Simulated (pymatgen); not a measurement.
# Ti₃O₅ seen with X-rays and with neutrons

Ti₃O₅ in the orthorhombic space group Cmcm, a = 3.747 Å, b = 9.465 Å and c = 9.715 Å. The two patterns below are simulations from the same structure, for Cu Kα₁ radiation (1.5406 Å) and neutrons of 2.41 Å (without magnetic scattering). The axis d doesn’t depend on the wavelength, so lines of the same planes stand at the same place.

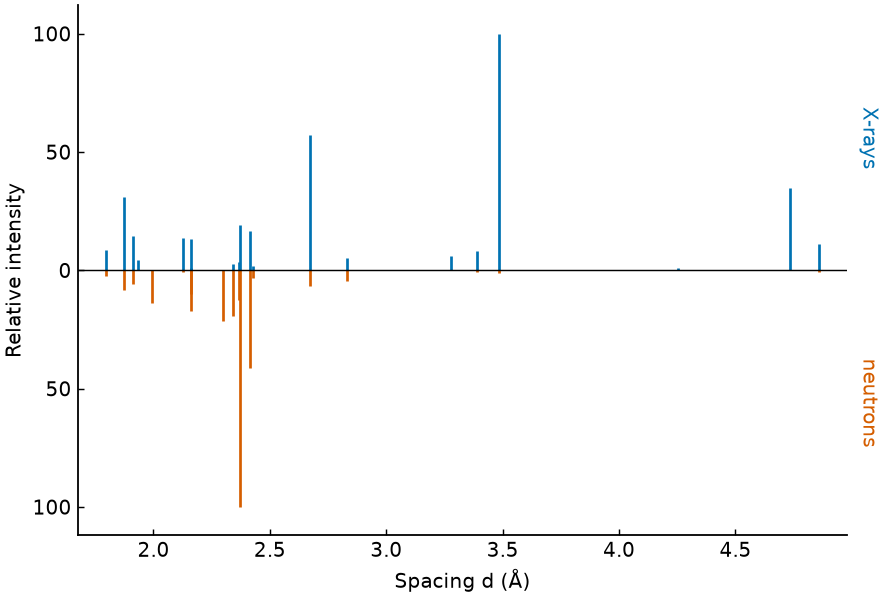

In the range that both cover, (110) (d = 3.484 Å) is the strongest line with X-rays and (113) (d = 2.372 Å) with neutrons. (113) goes from 19 % with X-rays to 100 % with neutrons. (110) goes from 100 % with X-rays to 1 % with neutrons. X-rays scatter from electrons, so Ti with 22 of them outweighs O with 8, and the atoms' scattering falls off towards small d. Neutrons scatter from nuclei, without such a fall-off, and with scattering lengths that have nothing to do with the number of electrons: −3.4 fm for Ti and 5.8 fm for O. The negative sign of Ti means a phase opposite to that of the other nuclei. The X-ray pattern was computed with B factors of 0.5 to 0.7 Å², the neutron pattern with B factors of 0.6 to 0.8 Å². Both patterns are scaled to their strongest line in the range shown; lines under about 0.5 % are missing.

Measured cost of the runs behind these results (pymatgen, Ti3O5), all on 1 thread of Arm Neoverse V1, shared host:

| run | wall time |
| --- | --- |
| X-ray powder pattern | 1.5 s |
| neutron powder pattern | 1.5 s |
